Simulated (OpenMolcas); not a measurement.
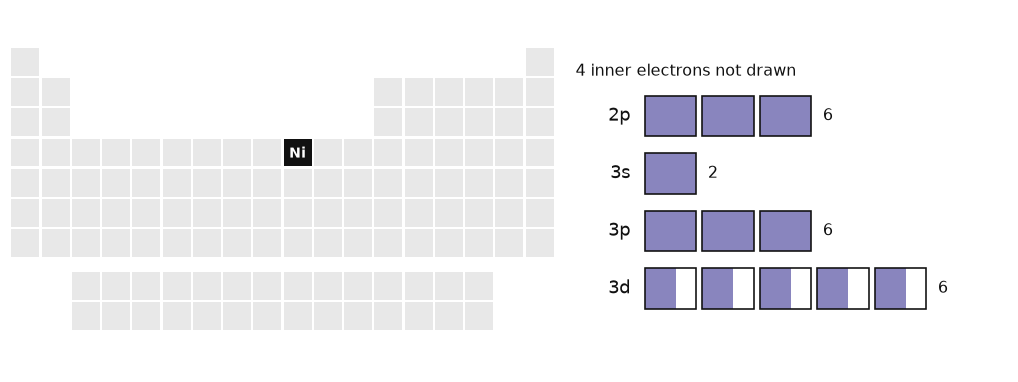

*Left, the place of nickel in the periodic table; right, the outer shells of the leading configuration of the lowest level: a box for each of the 2l + 1 orbitals, shaded by the share of the shell that is filled, with the electron count at the right.*

## Ni⁴⁺: multiconfigurational calculation

Ni⁴⁺, among 8 point charges of −1.04 e at 1.76 Å, cube (Oh), whose field is part of the energies. Computed at this level: state-averaged SS-CASPT2, IPEA shift 0.25, imaginary shift 0.1 hartree, closed shells 3s 3p correlated, active space 6 electrons in the shell 3d, basis ANO-RCC-VTZP, DKH2 scalar Hamiltonian, spin-orbit coupling by RASSI with atomic mean-field integrals (OpenMolcas).

Input file:
```
&GATEWAY
Coord
1

Ni 0.0 0.0 0.0
Basis=ANO-RCC-VTZP
Group=XYZ
NoMove
AngMom=0.0 0.0 0.0
AMFI
XField
4 Angstrom 0
1.016136 1.016136 1.016136 -1.040000
1.016136 1.016136 -1.016136 -1.040000
1.016136 -1.016136 1.016136 -1.040000
1.016136 -1.016136 -1.016136 -1.040000
&SEWARD
&RASSCF
FileOrb=start.orb
Symmetry=1
Spin=5
nActEl=6 0 0
Inactive=3 6
Ras2=5 0
CIRoot=5 5 1
SDav=5
CIMx=300
Iter=120 100
PrWF=0.3
OrbListing=Nothing
MaxOrb=0
>>> COPY $Project.JobIph JOB001
&RASSCF
FileOrb=start.orb
Symmetry=1
Spin=3
nActEl=6 0 0
Inactive=3 6
Ras2=5 0
CIRoot=45 45 1
SDav=45
CIMx=300
Iter=120 100
PrWF=0.3
OrbListing=Nothing
MaxOrb=0
>>> COPY $Project.JobIph JOB002
&RASSCF
FileOrb=start.orb
Symmetry=1
Spin=1
nActEl=6 0 0
Inactive=3 6
Ras2=5 0
CIRoot=50 50 1
SDav=50
CIMx=300
Iter=120 100
PrWF=0.3
OrbListing=Nothing
MaxOrb=0
>>> COPY $Project.JobIph JOB003
&RASSI
NrOfJobIphs=3 5 45 50
1 2 3 4 5
1 2 3 4 5 6 7 8 9 10 11 12 13 14 15 16 17 18 19 20 21 22 23 24 25 26 27
28 29 30 31 32 33 34 35 36 37 38 39 40 41 42 43 44 45
1 2 3 4 5 6 7 8 9 10 11 12 13 14 15 16 17 18 19 20 21 22 23 24 25 26 27
28 29 30 31 32 33 34 35 36 37 38 39 40 41 42 43 44 45 46 47 48 49 50
IphNames
JOB001
JOB002
JOB003
EJob
SpinOrbit
DIPRint=1.0
SOCoupling=1000.0
Subsets=2
Property=9
'ANGMOM' 1 'ANGMOM' 2 'ANGMOM' 3 'MLTPL  1' 1 'MLTPL  1' 2 'MLTPL  1' 3
'AMFI' 1 'AMFI' 2 'AMFI' 3
SOProperty=3
'ANGMOM' 1 'ANGMOM' 2 'ANGMOM' 3
>>> COPY JOB001 $Project.JobIph
&CASPT2
Multistate=5 1 2 3 4 5
NoMult
Frozen=2 3
IPEA=0.25
Imaginary=0.1
MaxIter=60
WThr=0.0 0.3 0.05
PrWF=0.5
NoMix
>>> COPY JOB002 $Project.JobIph
&CASPT2
Multistate=45 1 2 3 4 5 6 7 8 9 10 11 12 13 14 15 16 17 18 19 20 21 22
23 24 25 26 27 28 29 30 31 32 33 34 35 36 37 38 39 40 41 42 43 44 45
NoMult
Frozen=2 3
IPEA=0.25
Imaginary=0.1
MaxIter=60
WThr=0.0 0.3 0.05
PrWF=0.5
NoMix
>>> COPY JOB003 $Project.JobIph
&CASPT2
Multistate=50 1 2 3 4 5 6 7 8 9 10 11 12 13 14 15 16 17 18 19 20 21 22
23 24 25 26 27 28 29 30 31 32 33 34 35 36 37 38 39 40 41 42 43 44 45 46
47 48 49 50
NoMult
Frozen=2 3
IPEA=0.25
Imaginary=0.1
MaxIter=60
WThr=0.0 0.3 0.05
PrWF=0.5
NoMix
```

The file start.orb holds starting orbitals from an earlier step. A driver script formed the levels outside the program, from RASSI's spin-orbit matrix and the CASPT2 energies (for multi-state variants, the effective Hamiltonian), averaged over the components of each term or state. The log and the time are those of the CASPT2 step.

Run as:
```bash
OMP_NUM_THREADS=1 MOLCAS_MEM=1689 MOLCAS_PROJECT=a pymolcas a.inp > a.log  # once for each step of the input, in one work folder
```

The program's output (extracts):
```
--- CASPT2 ---
Orbital specifications:
      -----------------------

      Symmetry species                           1   2
                                                ag  au
      Frozen orbitals                            2   3
      Inactive orbitals                          1   3
      Active orbitals                            5   0
      Secondary orbitals                        22  23
      Deleted orbitals                           0   0
      Number of basis functions                 30  29
Type of calculation                        SS-CASPT2
      Fock operator                              state-specific
      IPEA shift                                 0.25
      Real shift                                 0.00
      Imaginary shift                            0.10
      The input orbitals will be transformed to quasi-canonical
Reference energy:       -1525.0736202645
      E2 (Non-variational):      -0.4565965131
      Shift correction:          -0.0000455024
      E2 (Variational):          -0.4566420156
      Total energy:           -1525.5302622801
      Residual norm:              0.0000003969
      Reference weight:           0.96102
      Contributions to the CASPT2 correlation energy
      Active & Virtual Only:         -0.1241191653
      One Inactive Excited:          -0.2336861232
      Two Inactive Excited:          -0.0987912246
Reference energy:       -1525.0736202645
      E2 (Non-variational):      -0.4565910080
      Shift correction:          -0.0000454813
      E2 (Variational):          -0.4566364893
      Total energy:           -1525.5302567539
      Residual norm:              0.0000003965
      Reference weight:           0.96102
      Contributions to the CASPT2 correlation energy
      Active & Virtual Only:         -0.1241134075
      One Inactive Excited:          -0.2336865041
      Two Inactive Excited:          -0.0987910964
::    CASPT2 Root  1     Total energy:  -1525.53026228
::    CASPT2 Root  2     Total energy:  -1525.53025675
::    CASPT2 Root  3     Total energy:  -1525.52342581
::    CASPT2 Root  4     Total energy:  -1525.52340364
::    CASPT2 Root  5     Total energy:  -1525.52296259
--- CASPT2 ---
Orbital specifications:
      -----------------------

      Symmetry species                           1   2
                                                ag  au
      Frozen orbitals                            2   3
      Inactive orbitals                          1   3
      Active orbitals                            5   0
      Secondary orbitals                        22  23
      Deleted orbitals                           0   0
      Number of basis functions                 30  29
Type of calculation                        SS-CASPT2
      Fock operator                              state-specific
      IPEA shift                                 0.25
      Real shift                                 0.00
      Imaginary shift                            0.10
      The input orbitals will be transformed to quasi-canonical
Reference energy:       -1524.9413983176
      E2 (Non-variational):      -0.4636181773
      Shift correction:          -0.0000447152
      E2 (Variational):          -0.4636628925
      Total energy:           -1525.4050612101
      Residual norm:              0.0000001389
      Reference weight:           0.96063
      Contributions to the CASPT2 correlation energy
      Active & Virtual Only:         -0.1255754550
      One Inactive Excited:          -0.2451186447
      Two Inactive Excited:          -0.0929240776
Reference energy:       -1524.9413983176
      E2 (Non-variational):      -0.4636038994
      Shift correction:          -0.0000447407
      E2 (Variational):          -0.4636486401
      Total energy:           -1525.4050469577
      Residual norm:              0.0000001395
      Reference weight:           0.96063
      Contributions to the CASPT2 correlation energy
      Active & Virtual Only:         -0.1255723519
      One Inactive Excited:          -0.2451155472
      Two Inactive Excited:          -0.0929160004
::    CASPT2 Root  1     Total energy:  -1525.40506121
::    CASPT2 Root  2     Total energy:  -1525.40504696
::    CASPT2 Root  3     Total energy:  -1525.40501414
::    CASPT2 Root  4     Total energy:  -1525.40427963
::    CASPT2 Root  5     Total energy:  -1525.40456082
::    CASPT2 Root  6     Total energy:  -1525.40108500
::    CASPT2 Root  7     Total energy:  -1525.40097668
::    CASPT2 Root  8     Total energy:  -1525.40086034
::    CASPT2 Root  9     Total energy:  -1525.40045762
::    CASPT2 Root 10     Total energy:  -1525.40045364
::    CASPT2 Root 11     Total energy:  -1525.40044263
::    CASPT2 Root 12     Total energy:  -1525.40268091
::    CASPT2 Root 13     Total energy:  -1525.40267761
::    CASPT2 Root 14     Total energy:  -1525.40275043
::    CASPT2 Root 15     Total energy:  -1525.39501321
::    CASPT2 Root 16     Total energy:  -1525.39238916
::    CASPT2 Root 17     Total energy:  -1525.39248211
::    CASPT2 Root 18     Total energy:  -1525.39247927
::    CASPT2 Root 19     Total energy:  -1525.38588459
::    CASPT2 Root 20     Total energy:  -1525.38582124
::    CASPT2 Root 21     Total energy:  -1525.38580825
::    CASPT2 Root 22     Total energy:  -1525.37811355
::    CASPT2 Root 23     Total energy:  -1525.37541768
::    CASPT2 Root 24     Total energy:  -1525.37534541
::    CASPT2 Root 25     Total energy:  -1525.37549449
::    CASPT2 Root 26     Total energy:  -1525.37441776
::    CASPT2 Root 27     Total energy:  -1525.37435210
::    CASPT2 Root 28     Total energy:  -1525.36958461
::    CASPT2 Root 29     Total energy:  -1525.36964872
::    CASPT2 Root 30     Total energy:  -1525.36963464
--- CASPT2 ---
Orbital specifications:
      -----------------------

      Symmetry species                           1   2
                                                ag  au
      Frozen orbitals                            2   3
      Inactive orbitals                          1   3
      Active orbitals                            5   0
      Secondary orbitals                        22  23
      Deleted orbitals                           0   0
      Number of basis functions                 30  29
Type of calculation                        SS-CASPT2
      Fock operator                              state-specific
      IPEA shift                                 0.25
      Real shift                                 0.00
      Imaginary shift                            0.10
      The input orbitals will be transformed to quasi-canonical
Reference energy:       -1524.8757240149
      E2 (Non-variational):      -0.4661414385
      Shift correction:          -0.0000449555
      E2 (Variational):          -0.4661863940
      Total energy:           -1525.3419104089
      Residual norm:              0.0000000957
      Reference weight:           0.96047
      Contributions to the CASPT2 correlation energy
      Active & Virtual Only:         -0.1262329231
      One Inactive Excited:          -0.2503924965
      Two Inactive Excited:          -0.0895160190
Reference energy:       -1524.8757240149
      E2 (Non-variational):      -0.4659658936
      Shift correction:          -0.0000449455
      E2 (Variational):          -0.4660108391
      Total energy:           -1525.3417348540
      Residual norm:              0.0000000967
      Reference weight:           0.96050
      Contributions to the CASPT2 correlation energy
      Active & Virtual Only:         -0.1261627659
      One Inactive Excited:          -0.2503228187
      Two Inactive Excited:          -0.0894803090
::    CASPT2 Root  1     Total energy:  -1525.34191041
::    CASPT2 Root  2     Total energy:  -1525.34173485
::    CASPT2 Root  3     Total energy:  -1525.34161355
::    CASPT2 Root  4     Total energy:  -1525.34164336
::    CASPT2 Root  5     Total energy:  -1525.34163229
::    CASPT2 Root  6     Total energy:  -1525.34122380
::    CASPT2 Root  7     Total energy:  -1525.33815427
::    CASPT2 Root  8     Total energy:  -1525.33814307
::    CASPT2 Root  9     Total energy:  -1525.33815244
::    CASPT2 Root 10     Total energy:  -1525.33856364
::    CASPT2 Root 11     Total energy:  -1525.33747850
::    CASPT2 Root 12     Total energy:  -1525.33751563
::    CASPT2 Root 13     Total energy:  -1525.33752554
::    CASPT2 Root 14     Total energy:  -1525.33761849
::    CASPT2 Root 15     Total energy:  -1525.33768811
::    CASPT2 Root 16     Total energy:  -1525.33773676
::    CASPT2 Root 17     Total energy:  -1525.32987086
::    CASPT2 Root 18     Total energy:  -1525.33003972
::    CASPT2 Root 19     Total energy:  -1525.32505336
::    CASPT2 Root 20     Total energy:  -1525.32445870
::    CASPT2 Root 21     Total energy:  -1525.32487925
::    CASPT2 Root 22     Total energy:  -1525.32098083
::    CASPT2 Root 23     Total energy:  -1525.30705825
::    CASPT2 Root 24     Total energy:  -1525.30733841
::    CASPT2 Root 25     Total energy:  -1525.30746190
::    CASPT2 Root 26     Total energy:  -1525.29996177
::    CASPT2 Root 27     Total energy:  -1525.29997340
::    CASPT2 Root 28     Total energy:  -1525.29996478
::    CASPT2 Root 29     Total energy:  -1525.26169388
::    CASPT2 Root 30     Total energy:  -1525.26154980
```

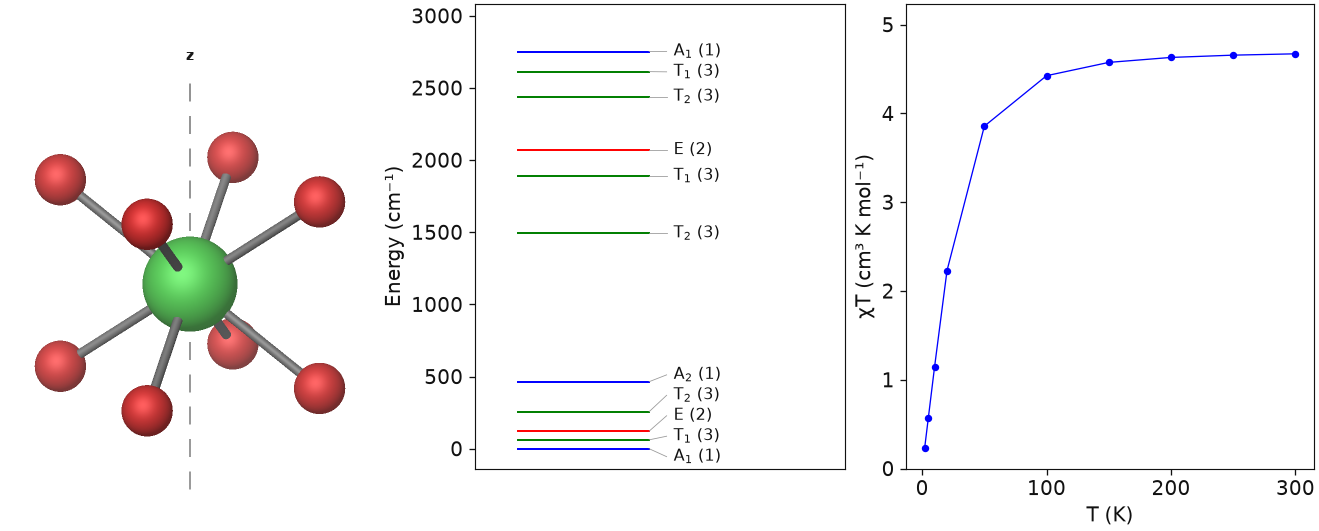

*Ni⁴⁺ (3d⁶) among 8 point charges of −1.04 e at 1.76 Å, arranged as: cube (Oh), with its levels and susceptibility. Labels give the representation in O, Td, D4 or D3 as the site allows (double group for half-integer spin) where it could be assigned and, in brackets, the degeneracy; spin-free states, where drawn, share the zero of the spin-orbit levels. Powder susceptibility by Van Vleck's formula.*

The ground level is A₁, non-degenerate, 100 % from states of spin multiplicity 5. The next level lies at 62 cm⁻¹ (T₁). χT is 0.229 cm³ K mol⁻¹ at 2 K and 4.67 at 300 K, an effective moment of 6.11 μB.

Key numbers:

```
                                 quantity                                                     value
                                  outcome  converged; degenerate states are split by up to 290 cm⁻¹
      energy of the lowest spin-free term                                       −1525.53026 hartree
    energy of the lowest spin-orbit level                                       −1525.53258 hartree
                CASPT2 correlation energy                                           −0.4566 hartree
largest spread among components of a term                                                290.0 cm⁻¹
                  lowest reference weight                                                     0.950
                                 hardware                                 1 CPU thread, shared host
                                wall time                                                      11 s
```

Remarks:

The components of ³T2, which symmetry makes degenerate, are split by 290 cm⁻¹ in CASPT2, and those of 7 more by over 50 cm⁻¹. This is an artefact; the levels of such states rest on averages and are uncertain by about as much. To bear in mind: orbital doublet at a regular site, Jahn-Teller distortion not allowed for; point charges lack covalency, field too small at true ligand charges; small active space favours high spin, ground spin may be wrong.

Time and hardware: the OpenMolcas run behind this needed 11 s (wall time) on one thread (processor not recorded).
